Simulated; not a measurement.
# BNH (doublet): one geometry, many settings at distance B1–H3 = 1.430 Å

Aim: run BNH (doublet) at one geometry under a spread of methods and options, and see what each costs and gives.

Program: an electronic-structure code, Gaussian basis. Level of theory: the settings change from run to run. These are calculated values, not measurements.

18 further runs of the same task are left out: 11 that didn't finish, 7 set aside as unsound or not needed. Runs told in other sessions of the task aren't counted.

## 1. The system

The geometry derives from a PBE0/def2-TZVP stationary point (not a proven minimum). One bond is set to the value named and the two fragments are kept rigid.

3 atoms, charge 0, spin multiplicity 2.

Atoms are counted from 1 here; the program's logs count them from 0.

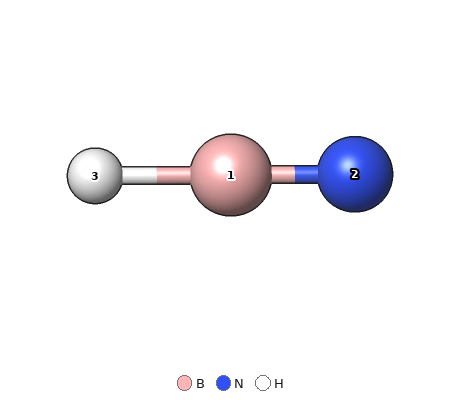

The structure; boron pink, nitrogen blue, hydrogen white; atoms are numbered from 1 in the order of the file.

## 2. MRCISD+Q(relaxed)(5,6)/6-31G

Input file in.yaml:

```yaml
crystal:
  periodic: [false, false, false]
  atoms:
    - {symbol: B, position_ang: [0.000000, 0.000000, -0.041446]}
    - {symbol: N, position_ang: [0.000000, 0.000000, -1.347108]}
    - {symbol: H, position_ang: [0.000000, 0.000000, 1.388554]}
basis:
  gaussian: {orbitals: 6-31G, fitting: {mean_field: def2-universal-jkfit}}
magnetization: {spin_polarized: false, initial_magnetization: 1}
correlation: {method: fic_mrcisd_q_relaxed, electrons: all, active_space: {window: {electrons: 5, orbitals: 6}, states: [{multiplicity: 2, weights: [1, 1, 1, 1]}], root: 3}}
scf: {lower_state_search: light}
```

Started as:

```
$ dft run in.yaml --threads 1 --pin off --events-out ev --progress --plain --max-ram 2393MiB
```

Output:

```text
Functional definition: HF
  name "HF"
  cite "Fock, Z. Phys. 61, 126 (1930) doi:10.1007/BF01340294"
  parent pbe
  exchange = exact_x
  correlation = 0
170 factors; integrals over basis functions are off by at most 8.4e-2 eV
mean field evaluation 1: about -2163.3950 eV, gradient 2.2e1 eV
mean field evaluation 2: about -2164.1379 eV, gradient 1.8e1 eV
mean field evaluation 4: about -2165.1064 eV, gradient 8.0e-1 eV
mean field evaluation 8: about -2165.1187 eV, gradient 1.8e-6 eV
mean field evaluation 16: about -2164.4176 eV, gradient 5.4e0 eV
mean field evaluation 32: about -2165.1058 eV, gradient 1.7e0 eV
mean field -2165.11866822 eV, -79.5666434870 hartree, gradient 1.8e-6 eV, S^2 0.750000; 6 other end points of the search recorded, 0 dependent functions left out
reference -2165.11866822 eV, -79.5666434870 hartree; 7, 6 occupied and 13, 14 virtual orbitals, 170 factors
state -2167.07838777 eV, -79.6386618521 hartree
state -2167.02766472 eV, -79.6367978143 hartree
state -2166.14064788 eV, -79.6042005466 hartree
state -2160.33221073 eV, -79.3907444184 hartree
contracted CI cycle   1: correlation 0.00000000 eV, 0.0000000000 hartree, residual 1.33e1 eV
contracted CI cycle   2: correlation -2.36812707 eV, -0.0870270646 hartree, residual 3.05e0 eV
contracted CI cycle   3: correlation -2.51119020 eV, -0.0922845378 hartree, residual 1.35e0 eV
contracted CI cycle   4: correlation -2.53886836 eV, -0.0933016912 hartree, residual 7.13e-1 eV
contracted CI cycle   5: correlation -2.54656522 eV, -0.0935845457 hartree, residual 2.44e-1 eV
contracted CI cycle   6: correlation -2.54743768 eV, -0.0936166081 hartree, residual 8.22e-2 eV
contracted CI cycle   7: correlation -2.54753498 eV, -0.0936201837 hartree, residual 2.95e-2 eV
contracted CI cycle   8: correlation -2.54754820 eV, -0.0936206695 hartree, residual 1.26e-2 eV
contracted CI cycle   9: correlation -2.54755074 eV, -0.0936207631 hartree, residual 5.50e-3 eV
contracted CI cycle  10: correlation -2.54755134 eV, -0.0936207848 hartree, residual 2.75e-3 eV
contracted CI cycle  11: correlation -2.54755146 eV, -0.0936207893 hartree, residual 1.52e-3 eV
state -2167.07838777 eV, -79.6386618521 hartree; corrected -2169.76236005 eV, -79.7372960141 hartree
contracted CI cycle   1: correlation 0.00000000 eV, 0.0000000000 hartree, residual 1.35e1 eV
contracted CI cycle   2: correlation -2.40110404 eV, -0.0882389461 hartree, residual 3.15e0 eV
contracted CI cycle   3: correlation -2.54601000 eV, -0.0935641418 hartree, residual 1.57e0 eV
contracted CI cycle   4: correlation -2.58458494 eV, -0.0949817445 hartree, residual 7.22e-1 eV
contracted CI cycle   5: correlation -2.59271199 eV, -0.0952804082 hartree, residual 2.52e-1 eV
contracted CI cycle   6: correlation -2.59358090 eV, -0.0953123400 hartree, residual 1.01e-1 eV
contracted CI cycle   7: correlation -2.59371939 eV, -0.0953174293 hartree, residual 4.72e-2 eV
contracted CI cycle   8: correlation -2.59375380 eV, -0.0953186939 hartree, residual 1.70e-2 eV
contracted CI cycle   9: correlation -2.59375895 eV, -0.0953188834 hartree, residual 6.95e-3 eV
contracted CI cycle  10: correlation -2.59375984 eV, -0.0953189159 hartree, residual 3.30e-3 eV
contracted CI cycle  11: correlation -2.59376003 eV, -0.0953189229 hartree, residual 1.55e-3 eV
state -2167.02766472 eV, -79.6367978143 hartree; corrected -2169.76176263 eV, -79.7372740594 hartree
contracted CI cycle   1: correlation 0.00000000 eV, 0.0000000000 hartree, residual 1.40e1 eV
contracted CI cycle   2: correlation -2.66043687 eV, -0.0977692516 hartree, residual 3.35e0 eV
contracted CI cycle   3: correlation -2.83685638 eV, -0.1042525491 hartree, residual 1.69e0 eV
contracted CI cycle   4: correlation -2.88077711 eV, -0.1058666062 hartree, residual 8.40e-1 eV
contracted CI cycle   5: correlation -2.89065552 eV, -0.1062296310 hartree, residual 4.40e-1 eV
contracted CI cycle   6: correlation -2.89347312 eV, -0.1063331758 hartree, residual 1.72e-1 eV
contracted CI cycle   7: correlation -2.89396180 eV, -0.1063511347 hartree, residual 6.92e-2 eV
contracted CI cycle   8: correlation -2.89404388 eV, -0.1063541508 hartree, residual 2.88e-2 eV
contracted CI cycle   9: correlation -2.89406395 eV, -0.1063548886 hartree, residual 1.42e-2 eV
contracted CI cycle  10: correlation -2.89406818 eV, -0.1063550439 hartree, residual 6.67e-3 eV
contracted CI cycle  11: correlation -2.89406881 eV, -0.1063550672 hartree, residual 3.82e-3 eV
contracted CI cycle  12: correlation -2.89406904 eV, -0.1063550754 hartree, residual 1.67e-3 eV
state -2166.14064788 eV, -79.6042005466 hartree; corrected -2169.22166476 eV, -79.7174258286 hartree
contracted CI cycle   1: correlation 0.00000000 eV, 0.0000000000 hartree, residual 1.35e1 eV
contracted CI cycle   2: correlation -2.70056057 eV, -0.0992437705 hartree, residual 3.17e0 eV
contracted CI cycle   3: correlation -2.90809075 eV, -0.1068703638 hartree, residual 1.43e0 eV
contracted CI cycle   4: correlation -2.94191651 eV, -0.1081134375 hartree, residual 8.45e-1 eV
contracted CI cycle   5: correlation -2.94111487 eV, -0.1080839779 hartree, residual 9.84e-1 eV
contracted CI cycle   6: correlation -2.94677875 eV, -0.1082921217 hartree, residual 1.07e0 eV
contracted CI cycle   7: correlation -2.96004532 eV, -0.1087796592 hartree, residual 3.90e-1 eV
contracted CI cycle   8: correlation -2.96403263 eV, -0.1089261902 hartree, residual 2.38e-1 eV
contracted CI cycle   9: correlation -2.96534654 eV, -0.1089744754 hartree, residual 1.33e-1 eV
contracted CI cycle  10: correlation -2.96571519 eV, -0.1089880231 hartree, residual 7.69e-2 eV
contracted CI cycle  11: correlation -2.96580986 eV, -0.1089915019 hartree, residual 4.27e-2 eV
contracted CI cycle  12: correlation -2.96580797 eV, -0.1089914326 hartree, residual 3.83e-2 eV
contracted CI cycle  13: correlation -2.96582218 eV, -0.1089919548 hartree, residual 3.73e-2 eV
contracted CI cycle  14: correlation -2.96584181 eV, -0.1089926762 hartree, residual 1.71e-2 eV
contracted CI cycle  15: correlation -2.96584735 eV, -0.1089928798 hartree, residual 1.06e-2 eV
contracted CI cycle  16: correlation -2.96585004 eV, -0.1089929786 hartree, residual 6.16e-3 eV
contracted CI cycle  17: correlation -2.96585101 eV, -0.1089930141 hartree, residual 3.31e-3 eV
contracted CI cycle  18: correlation -2.96585126 eV, -0.1089930236 hartree, residual 2.10e-3 eV
contracted CI cycle  19: correlation -2.96585124 eV, -0.1089930226 hartree, residual 1.80e-3 eV
contracted CI cycle  20: correlation -2.96585128 eV, -0.1089930243 hartree, residual 1.46e-3 eV
contracted CI cycle  21: correlation -2.96585131 eV, -0.1089930254 hartree, residual 7.33e-4 eV
state -2160.33221073 eV, -79.3907444184 hartree; corrected -2163.54266834 eV, -79.5087265595 hartree
Total energy: -2163.54266834 eV, -79.5087265595 hartree
```

It took 3.4 s on 1 thread of Intel Xeon at 2.80GHz, shared host.

From the report: 76 determinants; active occupations (of the averaged states) 1.73, 1.49, 1.43, 0.26, 0.08, 0.01.

## 3. CASCI(3,3)/6-31G

Input file in.yaml:

```yaml
crystal:
  periodic: [false, false, false]
  atoms:
    - {symbol: B, position_ang: [0.000000, 0.000000, -0.041446]}
    - {symbol: N, position_ang: [0.000000, 0.000000, -1.347108]}
    - {symbol: H, position_ang: [0.000000, 0.000000, 1.388554]}
basis:
  gaussian: {orbitals: 6-31G}
magnetization: {spin_polarized: false, initial_magnetization: 1}
correlation: {active_space: {window: {electrons: 3, orbitals: 3}, fixed_orbitals: true}}
output: {forces: true}
```

The command is unchanged.

Output (excerpt; [...] marks lines left out):

```text
Functional definition: HF
  name "HF"
  cite "Fock, Z. Phys. 61, 126 (1930) doi:10.1007/BF01340294"
  parent pbe
[...]
290 factors; integrals over basis functions are off by at most 2.3e-4 eV
[...]
mean field -2165.11904426 eV, -79.5666573061 hartree, gradient 1.4e-6 eV, S^2 0.750000; 6 other end points of the search recorded, 0 dependent functions left out
reference -2165.11904426 eV, -79.5666573061 hartree; 7, 6 occupied and 13, 14 virtual orbitals, 290 factors
state -2165.12553876 eV, -79.5668959746 hartree
[...]
Total energy: -2165.12553876 eV, -79.5668959746 hartree
Atom 0 at     0.000000     0.000000    -0.041446 Å, force    -0.000000    -0.000000     4.579535 eV/Å
Atom 1 at     0.000000     0.000000    -1.347108 Å, force     0.000000    -0.000000    -0.219338 eV/Å
Atom 2 at     0.000000     0.000000     1.388554 Å, force    -0.000000     0.000000    -4.360197 eV/Å
Dipole moment:     0.000000     0.000000     0.670507 e Å
```

Wall time 0.27 s (1 thread of Intel Xeon at 2.80GHz, shared host).

From the report: 2 determinants; active occupations 2.00, 1.00, 0.00.

## 4. CISD/6-31G

Changes to in.yaml since step 3:

```diff
@@ -9,3 +9,4 @@
 magnetization: {spin_polarized: false, initial_magnetization: 1}
-correlation: {active_space: {window: {electrons: 3, orbitals: 3}, fixed_orbitals: true}}
+correlation: {active_space: {ras: {orbitals: [4, 1, 13], electrons: 9, max_holes: 2, max_particles: 2}, fixed_orbitals: true}}
+accuracy: high
 output: {forces: true}
```

Launched as before.

Output (excerpt; [...] marks lines left out):

```text
Functional definition: HF
  name "HF"
  cite "Fock, Z. Phys. 61, 126 (1930) doi:10.1007/BF01340294"
  parent pbe
[...]
466 factors; integrals over basis functions are off by at most 3.3e-9 eV
[...]
mean field -2165.11910499 eV, -79.5666595380 hartree, gradient 2.4e-8 eV, S^2 0.750000; 6 other end points of the search recorded, 0 dependent functions left out
reference -2165.11910499 eV, -79.5666595380 hartree; 7, 6 occupied and 13, 14 virtual orbitals, 466 factors
state -2169.25758727 eV, -79.7187459567 hartree
[...]
Total energy: -2169.25758727 eV, -79.7187459567 hartree
Atom 0 at     0.000000     0.000000    -0.041446 Å, force    -0.000000     0.000000     5.849646 eV/Å
Atom 1 at     0.000000     0.000000    -1.347108 Å, force     0.000000    -0.000000    -2.087644 eV/Å
Atom 2 at     0.000000     0.000000     1.388554 Å, force     0.000000    -0.000000    -3.762001 eV/Å
Dipole moment:     0.000000     0.000000     0.538806 e Å
```

Wall time 0.93 s (1 thread of Intel Xeon at 2.80GHz, shared host).

From the report: 2,264 determinants.

(Part 1 of 2 ends here.)
